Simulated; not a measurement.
**Run report: CuSn, single-point calculation**

System: CuSn (P6₃/mmc, 4 atoms in the cell).
Method: DFT PBEsol, scalar-relativistic, plane waves, PAW, no spin polarisation.

The structure derives from an entry of the Crystallography Open Database.

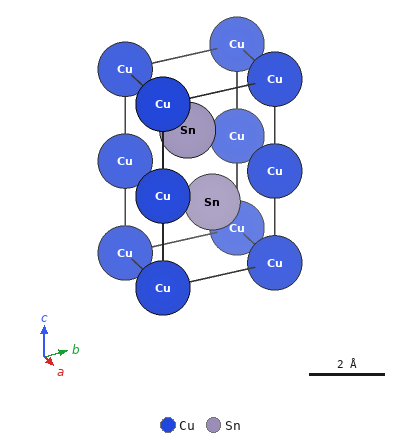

*The structure as given in the input (spheres-only view of the cell of the calculation, seen slightly off an axis).*

Results in brief

```tsv
quantity	value
outcome	converged
space group (tolerance 0.01 Å)	P6₃/mmc (194)
electrons treated	66
free energy	−25077.1778 eV
Fermi energy	12.648 eV
gap on the k-point mesh	none (metallic)
pressure	−3.98 GPa
largest force (length of the vector)	under 0.001 eV/Å
hardware	2 threads of an Arm (aarch64) CPU, shared host
wall time	2.2 s (CPU time 4.2 s)
peak memory	0.38 GiB
```

The input
```yaml
crystal:
  lattice:
    - [4.19, 0.0, 0.0]
    - [-2.095, 3.6286464419, 0.0]
    - [0.0, 0.0, 5.086]
  atoms:
    - { symbol: Cu, position: [0.0, 0.0, 0.0] }
    - { symbol: Cu, position: [0.0, 0.0, 0.5] }
    - { symbol: Sn, position: [0.3333333333, 0.6666666667, 0.25] }
    - { symbol: Sn, position: [0.6666666667, 0.3333333333, 0.75] }
basis:
  ecutwfc: 420
kpoints:
  mp_grid: { grid: [6, 6, 4] }
hamiltonian:
  xc: pbesol
scf:
  occupations: { method: gaussian, width: 0.1 }
output:
  forces: true
  stress: true
  eigenvalues: true
```

Launch command:
```bash
dft run input.yaml --threads 2 --pin off --max-ram 5120MiB --backend cpu --events-out ev --progress --plain --runs-dir out
```

The program's output
```
Engine: dft, aarch64-unknown-linux-gnu
Pseudopotentials: kind: paw
Pseudopotential: Cu, paw, valence charge 19, recommended cutoff 420 eV (normal), Cu.paw
Pseudopotential: Sn, paw, valence charge 14, recommended cutoff 420 eV (normal), Sn.paw
Functional definition: PBEsol
  exchange = pbesol_x
  correlation = pbesol_c
Crystal: 4 atoms, lattice volume = 77.328 Å³
Basis set: ecut = 420 eV, 1487 PW (Γ), exchange–correlation on 60×60×72 points (8 copies of the dense FFT grid, shifted against one another)
Bands: 40, of which v1, the nominal top of the filled ones, is band 33 counted from 1 (32 counted from 0)
Symmetry: 24 space group operations
Space group: P63/mmc (ITA 194), of the structure as read, at distance tolerance 4.3e-5 Å
k-points: 21 of 144
Non-local potential: Cu, projectors of the file, l = 0: 3, l = 1: 2, l = 2: 3, l = 3: 1
Non-local potential: Sn, projectors of the file, l = 0: 2, l = 1: 2, l = 2: 2, l = 3: 2
PAW form: soft (Blöchl's): semilocal exchange-correlation on the pseudo side does not see the compensation charge
PAW frozen core: Cu, regenerated for the run's functional, and the local potential with it (the file was generated under x = pbe(κ = 0.804, μ = 0.2195149727645171), c = pbe(β = 0.06672455060314922))
PAW frozen core: Sn, regenerated for the run's functional, and the local potential with it (the file was generated under x = pbe(κ = 0.804, μ = 0.2195149727645171), c = pbe(β = 0.06672455060314922))
PAW one-centre angular grid: Cu, 590 points (default); XC on 64 Gauss nodes
PAW one-centre angular grid: Sn, 590 points (default); XC on 64 Gauss nodes
Initial density: superposition of atomic densities (neutral atoms: chi_scale 0, normalization atom), corrected by the library's trained network
Initial wavefunctions: pseudopotential atomic-orbital guess
Functional: x = pbesol(κ = 0.804, μ = 0.12345679012345678), c = pbesol(β = 0.046)
SCF iter   1: F=—  HF=-25077.189703 eV  |F-HF|=—  |Δ(HF+E_count)|=         —  Δρ=1.17e-2  dr2=6.25e-2  ethr=1.77e-3  ⟨swp⟩=6.4  Hψ=3304  notcnv=0  defer=6
preconditioner: auto → LDOS  [metal: Δε(μ)=0.038 eV  Ē_g=15.128 eV  σ=0.100 eV  W_gap=0.21  n_scr=22 (ndim 8)  ℏωp=29.9 eV  f_vac=0.014  D(μ)=3.39/eV (n_scr^D=22)  β→1.0]
SCF iter   2: F=—  HF=-25077.221399 eV  |F-HF|=—  |Δ(HF+E_count)|=   3.17e-2  Δρ=1.99e-2  dr2=1.63e-1  ethr=9.47e-5  ⟨swp⟩=2.0  Hψ=1799  notcnv=0  defer=49
SCF iter   3: F=—  HF=-25077.179891 eV  |F-HF|=—  |Δ(HF+E_count)|=   4.15e-2  Δρ=4.58e-3  dr2=1.08e-2  ethr=9.47e-5  ⟨swp⟩=2.0  Hψ=1580  notcnv=0  defer=49
SCF iter   4: F=—  HF=-25077.178081 eV  |F-HF|=—  |Δ(HF+E_count)|=   1.81e-3  Δρ=1.57e-3  dr2=1.39e-3  ethr=1.64e-5  ⟨swp⟩=1.9  Hψ=1166  notcnv=0  defer=12
SCF iter   5: F=—  HF=-25077.177808 eV  |F-HF|=—  |Δ(HF+E_count)|=   2.74e-4  Δρ=1.55e-4  dr2=2.69e-5  ethr=2.11e-6  ⟨swp⟩=2.0  Hψ=999  notcnv=0  defer=12
SCF iter   6: F=—  HF=-25077.177805 eV  |F-HF|=—  |Δ(HF+E_count)|=   2.87e-6  Δρ=3.68e-5  dr2=1.19e-6  ethr=4.07e-8  ⟨swp⟩=2.0  Hψ=1102  notcnv=0  defer=12
SCF iter   7: F=-25077.177805 eV  HF=-25077.177805 eV  |F-HF|=9.55e-9  |Δ(HF+E_count)|=   1.89e-7  Δρ=5.25e-6  dr2=1.98e-8  ethr=1.52e-10  ⟨swp⟩=8.0  Hψ=4012  notcnv=0
SCF 1 converged in 7 iterations: F = -25077.177805 eV  dr2 = 1.98e-8
  greatest PAW one-centre occupation: 1.000 electrons in one spin orbital (limit 2), on the Cu atom at site 1 (counted from 0), in its partial waves of l = 0
```

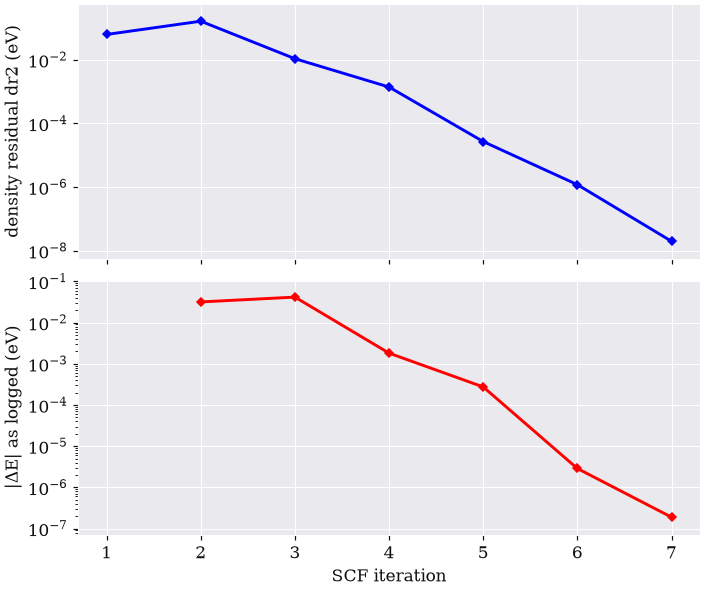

*Convergence of the self-consistent field: density residual dr2 and size of the energy change against the SCF iteration.*

The residual comes down, with one marked jump up, by a factor of about 2.5, at step 2.

```
SCF converged after 7 iterations
Free energy (F): -25077.177805 eV
Harris-Foulkes:  -25077.177805 eV  (|F-HF|=9.55e-9)
Internal energy: -25077.160904 eV  (E = F + TS)
E sigma→0 (E₀):  -25077.169354 eV
Entropy (-TS):   -0.016901 eV (-4.225 meV/atom)
Fermi energy:    12.648160 eV
--- Per-component energies (eV) ---
  E_band       = -1005.387380
  E_kinetic    = 974.433744
  E_local      = -11806.722623  (includes V_loc(G=0)·N_el)
  E_nonlocal   = 723.198704
  E_hartree    = 5570.576084
  E_xc         = -935.806164
  E_vxc        = -423.864219  (∫ρ·V_xc dr)
  E_paw        = -11385.907875  (= ΣΔE_a)
  E_vpaw       = -1613.570469  (= ΣTr[D̂ρ^β])
  E_aug_tail   = 0.000553  (compensation charges beyond the density's cutoff)
  E_ewald      = -8217.915411
  E_core_change = 0.982084  (= ΣΔE_core)
  E_smearing   = -0.016901  (= −TS)
  E_closure    = 0.000000  (closes the sum)
  Σ components = -25077.177805   (vs F -25077.177805, Δ=0.00e0)
--- Forces (eV/Å), atoms counted from 1 ---
  atom   1  Cu    -0.00000000     0.00000000    -0.00000000
  atom   2  Cu    -0.00000000     0.00000000    -0.00000000
  atom   3  Sn     0.00000000    -0.00000000     0.00000000
  atom   4  Sn    -0.00000000     0.00000000    -0.00000000
  max |Σ_I F_I| component: 9.25e-18 eV/Å
--- Stress (GPa, compression-positive) ---
       -3.944092       0.000000       0.000000
        0.000000      -3.944092       0.000000
        0.000000       0.000000      -4.062689
  P = ⅓ Tr σ = -3.9836 GPa (-39.836 kbar)
--- Band table (eV; the first three rows and the last of 21) ---
  k-point 0: bands = ["-100.2210", "-100.2161", "-57.7556", "-57.7556", "-57.7503", "-57.7503", "-57.7483", "-57.6883", "-8.7667", "-8.7667", "-8.7378", "-8.7077", "-8.7077", "-8.7024", "-8.7024", "-8.6905", "-8.6687", "-8.6687", "1.7239", "6.8622", "7.6652", "8.3649", "8.4003", "8.4003", "8.9531", "8.9531", "9.3518", "9.3518", "9.8615", "9.8615", "11.2788", "13.6595", "13.6595", "14.7962", "14.7962", "15.8718", "16.2348", "18.2298", "19.7237", "19.7237"]
  k-point 1: bands = ["-100.2203", "-100.2168", "-57.7548", "-57.7548", "-57.7511", "-57.7511", "-57.7395", "-57.6971", "-8.7660", "-8.7660", "-8.7299", "-8.7232", "-8.7232", "-8.6964", "-8.6935", "-8.6935", "-8.6633", "-8.6633", "2.0946", "4.9600", "8.5372", "8.5372", "8.5740", "9.0517", "9.0517", "9.0790", "9.2280", "9.2280", "9.6537", "9.6537", "11.9539", "14.0665", "14.0665", "14.8807", "14.8807", "16.1273", "16.3564", "17.1863", "18.6520", "18.6520"]
  k-point 2: bands = ["-100.2186", "-100.2186", "-57.7530", "-57.7530", "-57.7530", "-57.7530", "-57.7183", "-57.7183", "-8.7520", "-8.7520", "-8.7520", "-8.7520", "-8.7121", "-8.7121", "-8.6712", "-8.6712", "-8.6712", "-8.6712", "3.1936", "3.1936", "8.8847", "8.8847", "8.8847", "8.8847", "9.0468", "9.0468", "9.3083", "9.3083", "9.3083", "9.3083", "14.2421", "14.2421", "14.7661", "14.7661", "14.7661", "14.7661", "17.0528", "17.0529", "17.9016", "17.9016"]
  k-point 20: bands = ["-100.2186", "-100.2186", "-57.7530", "-57.7530", "-57.7530", "-57.7530", "-57.7183", "-57.7183", "-8.7434", "-8.7434", "-8.7269", "-8.7269", "-8.6944", "-8.6944", "-8.6927", "-8.6927", "-8.6809", "-8.6809", "5.2971", "5.2971", "8.0146", "8.0146", "8.1109", "8.1109", "9.0813", "9.0813", "9.2900", "9.2900", "9.3454", "9.3454", "9.9238", "9.9238", "10.2911", "10.2911", "18.0093", "18.0093", "20.1542", "20.1542", "20.4411", "20.4411"]
```
